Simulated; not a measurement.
## Run report: CH₄BrGaO, molecular dynamics (part 1 of 2)

- system: CH₄BrGaO, SMILES O[CH2][GaH][Br]
- method: RKS PBE-d3bj/def2-SVP

The geometry comes from this level: PBE0-D4/def2-TZVP. Figures and captions count atoms from 1; the log counts them from 0 in places.

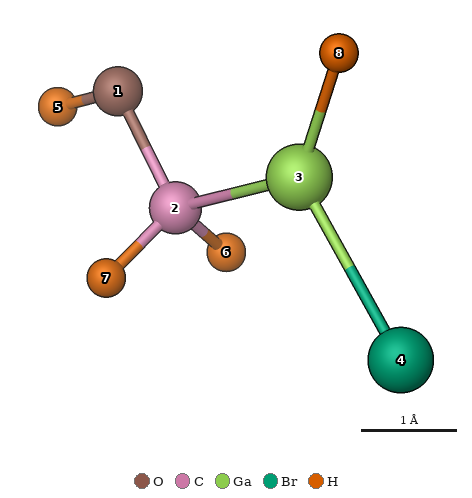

**Figure 1.** The structure as given in the input (ball-and-stick view, seen at a tilt; atoms are numbered from 1 in the order of the input). Sticks mark near contacts. Bond lengths as drawn: Br–Ga 2.31 Å, C–Ga 1.97 Å, C–H 1.10 Å, C–O 1.42 Å, Ga–H 1.56 Å and H–O 0.96 Å.

**The input**
```yaml
crystal:
  periodic: [false, false, false]
  atoms:
    - {symbol: O, position_ang: [0.693780, 1.479876, -0.436651]}
    - {symbol: C, position_ang: [-0.113673, 0.580870, 0.300101]}
    - {symbol: Ga, position_ang: [0.086559, -1.232984, -0.448064]}
    - {symbol: Br, position_ang: [-1.181775, -2.808149, 0.664289]}
    - {symbol: H, position_ang: [0.592993, 2.361684, -0.068656]}
    - {symbol: H, position_ang: [-1.179828, 0.845259, 0.262513]}
    - {symbol: H, position_ang: [0.164094, 0.539831, 1.362717]}
    - {symbol: H, position_ang: [0.937839, -1.766388, -1.636229]}
basis:
  gaussian: {orbitals: def2-SVP}
hamiltonian: {xc: {name: PBE}, dispersion: d3bj}
md: {timestep: 0.5 fs, n_steps: 20, ensemble: nvt_langevin, temperature: 300, initial_velocities: maxwell_boltzmann, friction: 0.01, seed: 590}
```

Command:
```bash
dft run in.yaml --threads 4 --pin off --events-out ev --progress --plain --max-ram 10444MiB
```

**What the program printed**
```
Functional definition: PBE
  name "PBE"
  cite "Perdew, Burke & Ernzerhof, Phys. Rev. Lett. 77, 3865 (1996) doi:10.1103/PhysRevLett.77.3865"
  parent pbe
  parameter kappa = 0.804
  parameter beta = 0.06672455060314922
  exchange = pbe_x(kappa = kappa, mu = beta*pi^2/3)
  correlation = pbe_c(beta = beta)
1233 factors; their error is unknown
mean field evaluation 1: about -125527.1560 eV, gradient 6.2e1 eV
mean field evaluation 2: about -125451.4952 eV, gradient 1.6e2 eV
mean field evaluation 4: about -125534.3687 eV, gradient 1.1e1 eV
mean field evaluation 8: about -125534.7556 eV, gradient 1.3e-1 eV
mean field evaluation 16: about -125534.6658 eV, gradient 7.8e-4 eV
mean field -125534.66576169 eV, -4613.3138762895 hartree, gradient 4.5e-5 eV, S^2 0.000000; 0 other end points of the search recorded, 0 dependent functions left out
the calculation of the forces begins
reference -125534.66579810 eV, -4613.3138776276 hartree; 42, 42 occupied and 70, 70 virtual orbitals, 1233 factors
md step     0: t =     0.00 fs  T =   262.5 K  F+E_penalty+E_count = -125534.81202848 eV  E_kin = 0.271446 eV  (29 SCF iters)
these checks for a lower state are left out or cut short: starts, cluster_reference, orbital_swaps, neighbouring_geometries, increment
1233 factors; their error is unknown
mean field -125534.66082144 eV, -4613.3136947385 hartree, gradient 1.2e-5 eV, S^2 0.000000; 0 other end points of the search recorded, 0 dependent functions left out
[... from here on the field's lines of each further geometry are left out, up to the last ...]
md step     1: t =     0.50 fs  T =   257.9 K  F+E_penalty+E_count = -125534.80698592 eV  E_kin = 0.266674 eV  (29 SCF iters)
md step     2: t =     1.00 fs  T =   262.1 K  F+E_penalty+E_count = -125534.80060521 eV  E_kin = 0.271049 eV  (29 SCF iters)
md step     3: t =     1.50 fs  T =   245.0 K  F+E_penalty+E_count = -125534.79464919 eV  E_kin = 0.253349 eV  (29 SCF iters)
md step     4: t =     2.00 fs  T =   234.1 K  F+E_penalty+E_count = -125534.79127099 eV  E_kin = 0.242075 eV  (29 SCF iters)
md step     5: t =     2.50 fs  T =   212.6 K  F+E_penalty+E_count = -125534.79077900 eV  E_kin = 0.219877 eV  (29 SCF iters)
md step     6: t =     3.00 fs  T =   218.3 K  F+E_penalty+E_count = -125534.78987335 eV  E_kin = 0.225768 eV  (29 SCF iters)
md step     7: t =     3.50 fs  T =   218.0 K  F+E_penalty+E_count = -125534.78315531 eV  E_kin = 0.225438 eV  (29 SCF iters)
md step     8: t =     4.00 fs  T =   207.5 K  F+E_penalty+E_count = -125534.76584149 eV  E_kin = 0.214524 eV  (29 SCF iters)
md step     9: t =     4.50 fs  T =   180.7 K  F+E_penalty+E_count = -125534.74005073 eV  E_kin = 0.186854 eV  (29 SCF iters)
md step    10: t =     5.00 fs  T =   157.7 K  F+E_penalty+E_count = -125534.71346663 eV  E_kin = 0.163061 eV  (29 SCF iters)
md step    11: t =     5.50 fs  T =   133.2 K  F+E_penalty+E_count = -125534.69446510 eV  E_kin = 0.137719 eV  (30 SCF iters)
md step    12: t =     6.00 fs  T =   132.3 K  F+E_penalty+E_count = -125534.68624779 eV  E_kin = 0.136780 eV  (30 SCF iters)
md step    13: t =     6.50 fs  T =   140.4 K  F+E_penalty+E_count = -125534.68837389 eV  E_kin = 0.145147 eV  (30 SCF iters)
md step    14: t =     7.00 fs  T =   152.9 K  F+E_penalty+E_count = -125534.70132142 eV  E_kin = 0.158074 eV  (30 SCF iters)
md step    15: t =     7.50 fs  T =   164.2 K  F+E_penalty+E_count = -125534.72186661 eV  E_kin = 0.169803 eV  (30 SCF iters)
md step    16: t =     8.00 fs  T =   194.5 K  F+E_penalty+E_count = -125534.74380473 eV  E_kin = 0.201093 eV  (29 SCF iters)
md step    17: t =     8.50 fs  T =   204.6 K  F+E_penalty+E_count = -125534.75836894 eV  E_kin = 0.211557 eV  (30 SCF iters)
md step    18: t =     9.00 fs  T =   209.4 K  F+E_penalty+E_count = -125534.75989240 eV  E_kin = 0.216537 eV  (29 SCF iters)
md step    19: t =     9.50 fs  T =   207.7 K  F+E_penalty+E_count = -125534.74902691 eV  E_kin = 0.214802 eV  (29 SCF iters)
the calculation of the forces begins
reference -125534.58586115 eV, -4613.3109399988 hartree; 42, 42 occupied and 70, 70 virtual orbitals, 1233 factors
1233 factors; their error is unknown
mean field evaluation 192: about -125534.6759 eV, gradient 3.4e-2 eV
mean field -125534.58582483 eV, -4613.3109386642 hartree, gradient 1.2e-5 eV, S^2 0.000000; 1 other end points of the search recorded, 0 dependent functions left out
the calculation of the forces begins
reference -125534.58586115 eV, -4613.3109399988 hartree; 42, 42 occupied and 70, 70 virtual orbitals, 1233 factors
md step    20: t =    10.00 fs  T =   186.5 K  F+E_penalty+E_count = -125534.73064009 eV  E_kin = 0.192896 eV  (29 SCF iters)
```

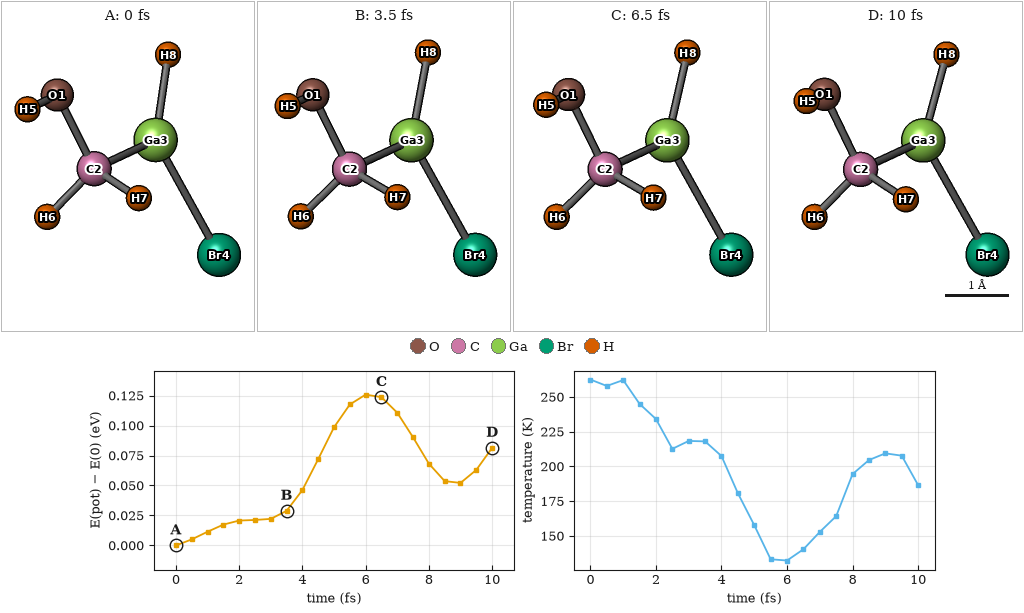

**Figure 2.** Frames of the molecular dynamics (ball-and-stick, seen at a tilt) above the curves, on which the letters mark them. The trajectory kept here has 21 frames over 10 fs. The temperature starts at 262 K, ranges from 132 to 262 K and averages 171 K over the second half. The potential energy ends 0.081 eV above its first value. After an unweighted best fit of the last frame on the first, the root-mean-square displacement is 0.08 Å, and H5 has moved furthest (0.14 Å).

```
Total energy: -125534.73067640 eV, -4613.3162618612 hartree
Atom 0 at     0.712244     1.478755    -0.427664 Å, force     0.129566    -1.189397    -1.011720 eV/Å
Atom 1 at    -0.088655     0.645022     0.359344 Å, force     0.040594    -1.180940    -0.701905 eV/Å
Atom 2 at     0.082982    -1.227016    -0.445396 Å, force     0.428784     0.366032     0.239991 eV/Å
Atom 3 at    -1.186734    -2.818653     0.641929 Å, force    -0.242659    -0.198174     0.128312 eV/Å
Atom 4 at     0.841941     2.294220     0.021090 Å, force     0.219514     1.668498     0.873244 eV/Å
Atom 5 at    -1.169760     0.850718     0.276029 Å, force    -0.448356     0.274437     0.183804 eV/Å
Atom 6 at     0.185805     0.581810     1.431447 Å, force     0.054372     0.004666     0.203467 eV/Å
Atom 7 at     1.026819    -1.869980    -1.557905 Å, force    -0.181816     0.254879     0.084808 eV/Å
Dipole moment:     0.112557     0.569639     0.113146 e Å
```

**Trajectory as extended XYZ (Å, eV, eV/Å), 21 frames, from step=0 to step=20**
```
8
Properties=species:S:1:pos:R:3:forces:R:3 step=0 time_fs=0.0 energy=-125534.81203 temperature=262.5
O     0.6938    1.4799   -0.4367    0.2665  -0.6000  -0.4922
C    -0.1137    0.5809    0.3001    0.3995   0.2477  -0.4194
Ga    0.0866   -1.2330   -0.4481    0.0173   0.0912   0.0041
Br   -1.1818   -2.8081    0.6643   -0.1303  -0.1836   0.1083
H     0.5930    2.3617   -0.0687   -0.1051   0.6000   0.2950
H    -1.1798    0.8453    0.2625   -0.6484   0.0372   0.0336
H     0.1641    0.5398    1.3627    0.0827  -0.1289   0.6321
H     0.9378   -1.7664   -1.6362    0.1178  -0.0637  -0.1616
8
Properties=species:S:1:pos:R:3:forces:R:3 step=1 time_fs=0.5 energy=-125534.80699 temperature=257.9
O     0.6949    1.4798   -0.4365    0.3232  -0.9987  -0.6733
C    -0.1119    0.5852    0.3043    0.3579   0.1633  -0.4975
Ga    0.0861   -1.2328   -0.4473    0.0858   0.0916  -0.0513
Br   -1.1823   -2.8087    0.6630   -0.1390  -0.1875   0.1128
H     0.6094    2.3536   -0.0676   -0.1424   1.0190   0.4786
H    -1.1805    0.8459    0.2546   -0.5734   0.0314   0.1015
H     0.1726    0.5392    1.3654    0.0308  -0.1023   0.6115
H     0.9434   -1.7751   -1.6375    0.0570  -0.0167  -0.0823
8
Properties=species:S:1:pos:R:3:forces:R:3 step=2 time_fs=1.0 energy=-125534.80060 temperature=262.1
O     0.6961    1.4795   -0.4365    0.3539  -1.2905  -0.8120
C    -0.1100    0.5894    0.3083    0.2985   0.0833  -0.5139
Ga    0.0858   -1.2326   -0.4467    0.1612   0.0855  -0.1110
Br   -1.1828   -2.8091    0.6618   -0.1475  -0.1913   0.1165
H     0.6256    2.3468   -0.0645   -0.1545   1.3351   0.6207
H    -1.1824    0.8461    0.2465   -0.4633   0.0192   0.1721
H     0.1811    0.5392    1.3702   -0.0385  -0.0753   0.5240
H     0.9501   -1.7838   -1.6394   -0.0098   0.0340   0.0035
8
Properties=species:S:1:pos:R:3:forces:R:3 step=3 time_fs=1.5 energy=-125534.79465 temperature=245.0
O     0.6971    1.4793   -0.4365    0.3590  -1.4404  -0.8959
C    -0.1082    0.5937    0.3121    0.2305   0.0082  -0.4740
Ga    0.0855   -1.2325   -0.4462    0.2385   0.0769  -0.1698
Br   -1.1833   -2.8095    0.6606   -0.1556  -0.1950   0.1194
H     0.6420    2.3420   -0.0596   -0.1454   1.5104   0.7059
H    -1.1854    0.8459    0.2389   -0.3232   0.0041   0.2446
H     0.1904    0.5396    1.3764   -0.1259  -0.0490   0.3805
H     0.9579   -1.7921   -1.6414   -0.0779   0.0847   0.0893
8
Properties=species:S:1:pos:R:3:forces:R:3 step=4 time_fs=2.0 energy=-125534.79127 temperature=234.1
O     0.6980    1.4790   -0.4364    0.3461  -1.3871  -0.8954
C    -0.1069    0.5978    0.3156    0.1710  -0.0596  -0.3784
Ga    0.0853   -1.2322   -0.4456    0.3120   0.0644  -0.2220
Br   -1.1837   -2.8099    0.6595   -0.1625  -0.1970   0.1210
H     0.6581    2.3406   -0.0538   -0.1234   1.4782   0.7040
H    -1.1895    0.8449    0.2316   -0.1712  -0.0091   0.3168
H     0.1997    0.5403    1.3843   -0.2296  -0.0232   0.1853
H     0.9661   -1.8004   -1.6428   -0.1423   0.1333   0.1686
8
Properties=species:S:1:pos:R:3:forces:R:3 step=5 time_fs=2.5 energy=-125534.79078 temperature=212.6
O     0.6987    1.4785   -0.4365    0.3238  -1.1006  -0.7856
C    -0.1058    0.6017    0.3189    0.1031  -0.1247  -0.2789
Ga    0.0853   -1.2318   -0.4451    0.3773   0.0517  -0.2653
Br   -1.1841   -2.8103    0.6584   -0.1681  -0.1978   0.1218
H     0.6734    2.3427   -0.0460   -0.0956   1.2127   0.5951
H    -1.1943    0.8435    0.2252   -0.0127  -0.0207   0.3841
H     0.2081    0.5408    1.3923   -0.3283   0.0022  -0.0087
H     0.9739   -1.8080   -1.6438   -0.1996   0.1771   0.2377
8
Properties=species:S:1:pos:R:3:forces:R:3 step=6 time_fs=3.0 energy=-125534.78987 temperature=218.3
O     0.6994    1.4781   -0.4366    0.3026  -0.6221  -0.5779
C    -0.1047    0.6055    0.3221    0.0160  -0.1940  -0.2058
Ga    0.0853   -1.2315   -0.4447    0.4333   0.0428  -0.2980
Br   -1.1846   -2.8107    0.6574   -0.1736  -0.1983   0.1228
H     0.6876    2.3478   -0.0358   -0.0721   0.7590   0.3912
H    -1.1998    0.8413    0.2197    0.1540  -0.0294   0.4454
H     0.2153    0.5411    1.3996   -0.4125   0.0265  -0.1721
H     0.9807   -1.8157   -1.6442   -0.2477   0.2156   0.2944
```

Run time: the run behind this (8 atoms in its input) took 24 s (wall time) on 4 threads of Arm Neoverse V1. The host was shared, so the time is rough. The program was a development build.
